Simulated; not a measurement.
# Sr2TaGaO6 (I4/m): band gap by G0W0 on r2SCAN

Aim: the quasiparticle gap of Sr2TaGaO6 (I4/m), starting from r2SCAN.

Main program and level: unnamed code; r2SCAN, then G0W0 on it, plane waves, PAW.

## Step 1: Set-up

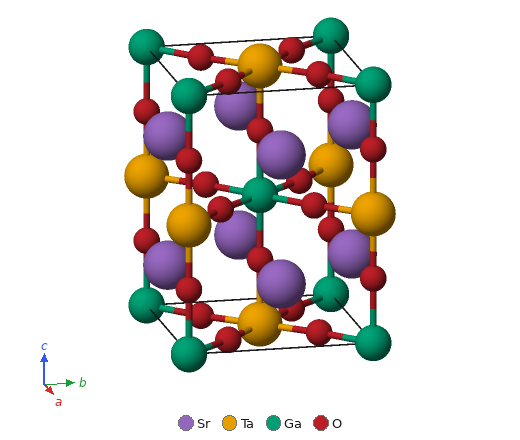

The starting structure, seen slightly off an axis (strontium purple, tantalum orange, gallium teal, oxygen red). This picture shows the conventional cell, with its axes. Some periodic images of atoms are drawn too.

The cell and positions come from the Crystallography Open Database and are kept as given unless a step says otherwise. Spin-orbit coupling is left out unless a step names it.

The logs state that the PAW files were generated under PBE.

## Step 2: Bands along the symmetry lines

Levels along a band path and on the mesh show where this functional puts the band edges.

This step: DFT, r2SCAN, plane waves, PAW; PAW set soft_1.

Contents of input.yaml:

```yaml
crystal:
  lattice:
    - [-2.787695, 2.787695, 3.94745]
    - [2.787695, -2.787695, 3.94745]
    - [2.787695, 2.787695, -3.94745]
  atoms:
    - { symbol: Sr, position: [0.75, 0.25, 0.5] }
    - { symbol: Sr, position: [0.25, 0.75, 0.5] }
    - { symbol: Ta, position: [0.5, 0.5, 0.0] }
    - { symbol: Ga, position: [0.0, 0.0, 0.0] }
    - { symbol: O, position: [0.2499, 0.2499, 0.0] }
    - { symbol: O, position: [0.7501, 0.7501, 0.0] }
    - { symbol: O, position: [0.2327, 0.2671, 0.4998] }
    - { symbol: O, position: [0.2671, 0.7673, 0.0344] }
    - { symbol: O, position: [0.7673, 0.7329, 0.5002] }
    - { symbol: O, position: [0.7329, 0.2327, 0.9656] }
kpoints:
  mp_grid: { grid: [6, 6, 6] }
  band_path:
    path:
      - [[0.0, 0.0, 0.0], [0.0, 0.0, 0.5], [0.25, 0.25, 0.25], [0.0, 0.5, 0.0], [0.0, 0.0, 0.0], [0.5, 0.5, -0.5], [0.37468013, 0.62531987, -0.37468013]]
      - [[-0.37468013, 0.37468013, 0.37468013], [0.0, 0.0, 0.0]]
      - [[0.0, 0.0, 0.5], [-0.24936026, 0.24936026, 0.5]]
      - [[0.5, 0.5, -0.24936026], [0.5, 0.5, -0.5]]
    npoints: 10
hamiltonian:
  xc: r2scan
  pseudopotentials: { kind: paw, paw: { folder: soft_1 } }
scf:
  occupations: { method: fermi_dirac, width: 0.02 }
  n_extra_bands: 7
output:
  eigenvalues: true
  forces: true
  stress: true
  write_density: true
  write_potential: true
  elf: true
  volumetric_format: npy
```

Launch:

```sh
$ dft run input.yaml --threads 2 --pin off --max-ram 92160MiB --backend cuda --events-out ev --progress --plain --runs-dir out --devices 1 --max-vram 13GiB
```

Numbers of over 12 decimals in the logs are rounded to 6 here.

The program printed:

```text
scf.n_extra_bands = 7 over 41 filled bands (N_el = 82.0): the run solves 48 bands
GPUs: using 1 of 1 available (devices: 1).
Engine: dft, x86_64-unknown-linux-gnu
Pseudopotentials: kind: paw
Pseudopotential: Sr, paw, valence charge 10, recommended cutoff 500 eV (meta_gga), soft_1/Sr.paw
Pseudopotential: Ta, paw, valence charge 13, recommended cutoff 500 eV (meta_gga), soft_1/Ta.paw
Pseudopotential: Ga, paw, valence charge 13, recommended cutoff 500 eV (meta_gga), soft_1/Ga.paw
Pseudopotential: O, paw, valence charge 6, recommended cutoff 500 eV (meta_gga), soft_1/O.paw
Functional definition: r2SCAN
  parameter k0 = 0.174
  parameter k1 = 0.065
  parameter a1 = 4.9479
  exchange = r2scan_x(k0 = k0, k1 = k1, a1 = a1)
  correlation = r2scan_c
device memory: the entry about to start is reckoned to put 3.2 GiB on a device that reports 38.1 GiB free (of which the cap on the GPU budget leaves the run 13.0 GiB)
GPU FFT provider: cuFFT
GPU libraries: cuBLAS 13.8.2, cuFFT 12.4.0, cuSOLVER 12.3.4
Crystal: 10 atoms, lattice volume = 122.706 Å³
Basis set: ecut = 500 eV, 3119 PW (Γ), exchange–correlation on 180×180×180 points (64 copies of the dense FFT grid, shifted against one another)
Bands: 48, of which v1, the nominal top of the filled ones, is band 41 counted from 1 (40 counted from 0)
Symmetry: 8 space group operations
Space group: I4/m (ITA 87), of the structure as read, at distance tolerance 5.0e-5 Å
k-points: 36 of 216
Non-local potential: Sr, projectors of the file, l = 0: 3, l = 1: 2, l = 2: 2
Non-local potential: Ta, projectors of the file, l = 0: 3, l = 1: 2, l = 2: 2, l = 3: 1
Non-local potential: Ga, projectors of the file, l = 0: 2, l = 1: 2, l = 2: 3, l = 3: 1
Non-local potential: O, projectors of the file, l = 0: 2, l = 1: 2, l = 2: 1
PAW form: soft (Blöchl's): semilocal exchange-correlation on the pseudo side does not see the compensation charge
PAW frozen core: Sr, regenerated for the run's functional (the file was generated under x = pbe(κ = 0.804, μ = 0.219515), c = pbe(β = 0.066725))
PAW frozen core: Ta, regenerated for the run's functional (the file was generated under x = pbe(κ = 0.804, μ = 0.219515), c = pbe(β = 0.066725))
PAW frozen core: Ga, regenerated for the run's functional (the file was generated under x = pbe(κ = 0.804, μ = 0.219515), c = pbe(β = 0.066725))
PAW frozen core: O, regenerated for the run's functional (the file was generated under x = pbe(κ = 0.804, μ = 0.219515), c = pbe(β = 0.066725))
PAW one-centre angular grid: Sr, 302 points (default); XC on 160 Gauss nodes
PAW one-centre angular grid: Ta, 590 points (default); XC on 160 Gauss nodes
PAW one-centre angular grid: Ga, 590 points (default); XC on 160 Gauss nodes
PAW one-centre angular grid: O, 302 points (default); XC on 160 Gauss nodes
Initial density: superposition of atomic densities (chi_scale 0.1, normalization cell, long waves kept (reshape's long-wave potential 0.00 eV rms))
Initial wavefunctions: pseudopotential atomic-orbital guess
GPU buffer pool allocated for 91125 grid points (all kernels)
GPU transforms: local potential and band sums: pruned to the plane-wave sphere, on 45×45×45
Functional: x = r2scan, c = r2scan; τ floored in thin density (d = 2e-4 eV/Å³)
SCF iter   1: F=—  HF=-24271.969448 eV  |F-HF|=—  |Δ(HF+E_count)|=         —  Δρ=7.09e-2  dr2=3.99e0  dr2_τ=5.47e-1  ethr=3.10e-3  ⟨swp⟩=13.6  Hψ=9443  notcnv=0
preconditioner: auto → Resta (q_TF=auto, 2.551 Å⁻¹)  ε∞=4.3  [insulator: Δε(μ)=4.657 eV  Ē_g=15.402 eV  σ=0.020 eV  W_gap=1.00  n_scr=26 (ndim 8)  ℏωp=28.0 eV  f_vac=0.000  D(μ)=0.00/eV (n_scr^D=0)  ε∞_Penn≈4.3]
SCF iter   2: F=—  HF=-24272.210696 eV  |F-HF|=—  |Δ(HF+E_count)|=   2.41e-1  Δρ=3.87e-2  dr2=1.34e0  dr2_τ=5.32e-2  ethr=3.10e-3  ⟨swp⟩=2.8  Hψ=3097  notcnv=0  defer=67
SCF iter   3: F=—  HF=-24272.199890 eV  |F-HF|=—  |Δ(HF+E_count)|=   1.08e-2  Δρ=7.36e-3  dr2=3.92e-2  dr2_τ=4.12e-3  ethr=1.63e-3  ⟨swp⟩=3.5  Hψ=3530  notcnv=0  defer=64
SCF iter   4: F=—  HF=-24272.169119 eV  |F-HF|=—  |Δ(HF+E_count)|=   3.08e-2  Δρ=3.67e-3  dr2=9.82e-3  dr2_τ=1.12e-3  ethr=4.78e-5  ⟨swp⟩=3.4  Hψ=3483  notcnv=0  defer=81
SCF iter   5: F=—  HF=-24272.171048 eV  |F-HF|=—  |Δ(HF+E_count)|=   1.93e-3  Δρ=9.50e-4  dr2=7.08e-4  dr2_τ=1.56e-4  ethr=1.20e-5  ⟨swp⟩=2.8  Hψ=3182  notcnv=0  defer=80
SCF iter   6: F=—  HF=-24272.171215 eV  |F-HF|=—  |Δ(HF+E_count)|=   1.67e-4  Δρ=3.10e-4  dr2=1.05e-4  dr2_τ=1.39e-5  ethr=8.63e-7  ⟨swp⟩=2.0  Hψ=2871  notcnv=0  defer=80
SCF iter   7: F=—  HF=-24272.171266 eV  |F-HF|=—  |Δ(HF+E_count)|=   5.12e-5  Δρ=1.07e-4  dr2=1.38e-5  dr2_τ=3.03e-6  ethr=1.28e-7  ⟨swp⟩=2.0  Hψ=2976  notcnv=0  defer=80
SCF iter   8: F=—  HF=-24272.171264 eV  |F-HF|=—  |Δ(HF+E_count)|=   1.99e-6  Δρ=2.55e-5  dr2=5.80e-7  dr2_τ=7.44e-8  ethr=1.69e-8  ⟨swp⟩=2.3  Hψ=2498  notcnv=0  defer=80
SCF iter   9: F=-24272.171265 eV  HF=-24272.171265 eV  |F-HF|=8.76e-9  |Δ(HF+E_count)|=   1.44e-7  Δρ=3.73e-6  dr2=9.78e-9  dr2_τ=4.52e-9  ethr=1.22e-10  ⟨swp⟩=22.5  Hψ=18080  notcnv=0
SCF 1 converged in 9 iterations: F = -24272.171265 eV  dr2 = 9.78e-9
  greatest PAW one-centre occupation: 1.000 electrons in one spin orbital (limit 2), on the Ta atom at site 2 (counted from 0), in its partial waves of l = 0
device memory: the entry about to start is reckoned to put 1.9 GiB on a device that reports 51.0 GiB free (of which the cap on the GPU budget leaves the run 13.0 GiB)
NSCF: frozen V_eff on 94 k-points
SCF converged after 9 iterations
Free energy (F): -24272.171265 eV
Harris-Foulkes:  -24272.171265 eV  (|F-HF|=8.76e-9)
Internal energy: -24272.171265 eV  (E = F + TS)
E sigma→0 (E₀):  -24272.171265 eV
Fermi energy:    11.943024 eV
--- Per-component energies (eV) ---
  E_band       = -299.518109
  E_kinetic    = 1994.197480
  E_local      = -5132.360583  (includes V_loc(G=0)·N_el)
  E_nonlocal   = 683.922971
  E_hartree    = 2132.136749
  E_xc         = -1122.667891
  E_vxc        = -1276.009553  (∫ρ·V_xc dr)
  E_paw        = -16765.286957  (= ΣΔE_a)
  E_vpaw       = -906.394507  (= ΣTr[D̂ρ^β])
  E_aug_tail   = 0.001812  (compensation charges beyond the density's cutoff)
  E_vtau       = 72.852887  (kinetic-family band-sum trace: ∫τ·v_τ [+ j·A + Jᵃ·Aᵃ] dr)
  E_ewald      = -6060.221522
  E_core_change = -1.893322  (= ΣΔE_core)
  E_smearing   = -0.000000  (= −TS)
  E_closure    = -0.000000  (closes the sum)
  Σ components = -24272.171265   (vs F -24272.171265, Δ=0.00e0)
--- Forces (eV/Å), atoms counted from 1 ---
  atom   1  Sr     0.00000000     0.00000000     0.00000000
  atom   2  Sr    -0.00000000     0.00000000     0.00000000
  atom   3  Ta    -0.00000000    -0.00000000     0.00000000
  atom   4  Ga    -0.00000000    -0.00000000     0.00000000
  atom   5  O      0.00000000     0.00000000    -0.00606410
  atom   6  O      0.00000000     0.00000000     0.00606410
  atom   7  O      0.03643107    -0.01935403     0.00000000
  atom   8  O      0.01935403     0.03643107     0.00000000
  atom   9  O     -0.03643107     0.01935403     0.00000000
  atom  10  O     -0.01935403    -0.03643107    -0.00000000
  max |Σ_I F_I| component: 1.39e-17 eV/Å
--- Stress (GPa, compression-positive) ---
       -0.060985       0.000002       0.000000
       -0.000002      -0.060985       0.000000
        0.000000       0.000000       0.291448
  P = ⅓ Tr σ = 0.0565 GPa (0.565 kbar)
--- Band table (eV; the first three rows and the last of 36) ---
  k-point 0: bands = [... 37 lower, 9.0753, 9.5760, 9.6536, 9.6536, 14.2229, 14.2229, 14.2508, 15.6782, ... 3 higher]
  k-point 1: bands = [... 37 lower, 8.9229, 9.3481, 9.3708, 9.6403, 14.2606, 14.5157, 14.5269, 16.1106, ... 3 higher]
  k-point 2: bands = [... 37 lower, 8.5844, 8.8703, 8.8853, 9.6085, 14.3469, 15.0147, 15.0873, 16.1941, ... 3 higher]
  k-point 35: bands = [... 37 lower, 8.1342, 8.7272, 8.7272, 9.5656, 14.4075, 15.3807, 15.3807, 15.5896, ... 3 higher]
```

Run time: 20 s. Hardware: 1 × NVIDIA H100 80GB HBM3 (shared by 6 runs) with 2 threads of AMD EPYC 7R13 (Zen 3), shared host; peak memory 1.3 GiB.

The column dr2 measures how far the density is from self-consistency, as an energy; F and HF (Harris–Foulkes) agree once it is small.

Numbers from this step:

```
pressure             : 0.05649 GPa
filled bands         : 41
gap                  : 4.569 eV
valence top at       : Γ
conduction bottom at : Γ
least direct gap     : 4.569 eV
```

Over mesh and path the gap is 4.569 eV, direct, at k = Γ.

The electronic bands at the labelled points (eV, zero at the top of the highest nominally filled band):

```tsv
point	band 38	band 39	band 40	band 41	band 42	band 43	band 44	band 45
Γ	-0.58	-0.08	0.00	0.00	4.57	4.57	4.60	6.02
X	-1.44	-0.96	-0.96	-0.06	4.74	5.44	5.72	6.19
P	-1.46	-1.17	-0.54	-0.54	5.18	5.18	5.59	6.74
N	-0.66	-0.57	-0.45	-0.43	4.96	5.01	5.07	7.92
Γ	-0.58	-0.08	0.00	0.00	4.57	4.57	4.60	6.02
M	-1.52	-0.93	-0.93	-0.09	4.75	5.73	5.73	5.94
S	-1.11	-1.05	-0.76	-0.29	4.91	5.52	5.57	6.54
jump to S0	-1.11	-1.05	-0.76	-0.29	4.91	5.52	5.57	6.54
Γ	-0.58	-0.08	0.00	0.00	4.57	4.57	4.60	6.02
jump to X	-1.44	-0.96	-0.96	-0.06	4.74	5.44	5.72	6.19
R	-1.43	-1.17	-0.53	-0.52	5.15	5.17	5.72	6.63
jump to G	-1.43	-1.17	-0.53	-0.52	5.15	5.17	5.72	6.63
M	-1.52	-0.93	-0.93	-0.09	4.75	5.73	5.73	5.94
```

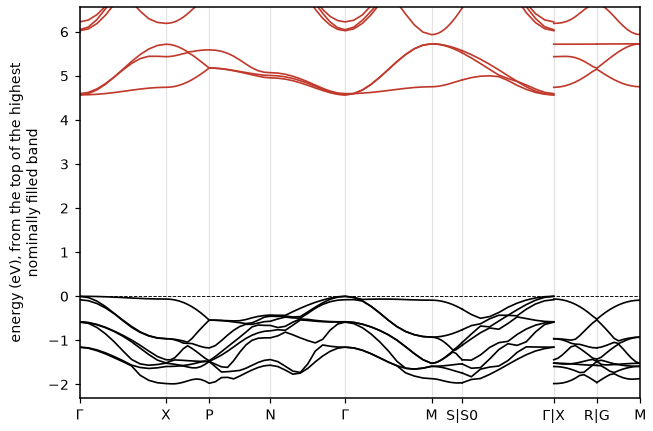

Electronic bands along the path; lines of filled and empty bands in two colours.

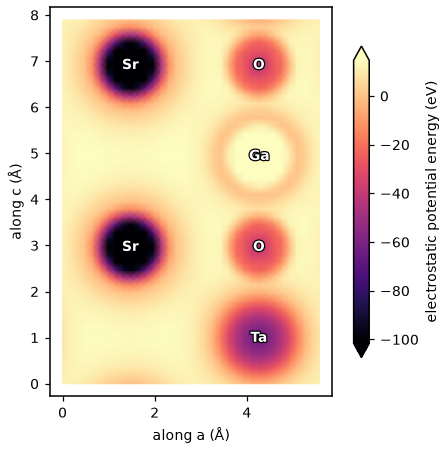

Electrostatic potential energy in the ac plane of the conventional cell at fractional y = 0.000, with atoms of Sr and Ta and Ga and O within 0.2 Å of it. With pseudopotentials it is smooth inside the atoms' cores, unlike the true potential. The map starts off the cell's origin, so that atoms lie inside it.

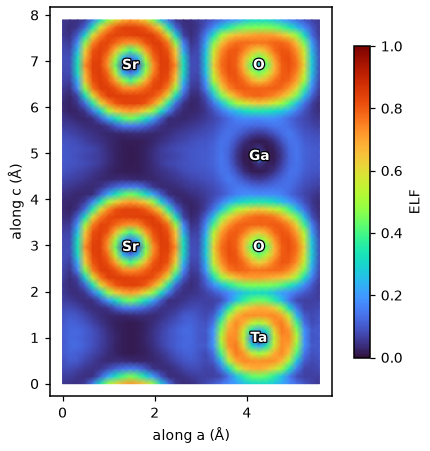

ELF in the ac plane of the conventional cell at fractional y = 0.000, with atoms of Sr and Ta and Ga and O within 0.2 Å of it. It is the smooth field of the valence electrons, not physical close to the nuclei. The map starts off the cell's origin, so that atoms lie inside it.

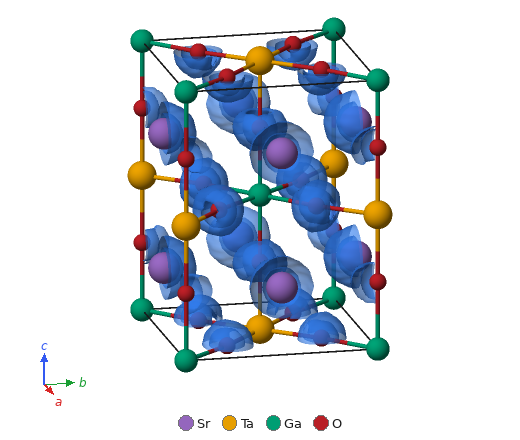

Surface of ELF = 0.79.

[end of part 1 of 2]

[Paths, hosts, dates, memory and timing lines, banners, echoed tables and standing remarks are left out of the program output.]

[Logs are printed without paths, hosts, clocks, repeated set-up lines and the standing remarks that a program may print on its own settings, such as how far it seeks lower states.]

[Runs of the session that timed out or met a known fault of the program may be left out.]

[Cells called generated may have been cut or substituted from an entry of the Crystallography Open Database or the Materials Project.]

[Hosts, paths, dates, database ids (printed as entryN), source tags and the programs' standing remarks are cut or masked in the printed files.]

[Where an RPA ε∞ is given, it is that of the G0W0 mesh and is not shown converged in it. Names of k-points follow the symmetry that the program found, which can be lower than the space group named. Band edges on a path are those of the sampled points; other points can move an edge, and change direct to indirect where valleys lie close.]

[Hybrid gaps are those of their k-mesh and are not shown converged in it.]
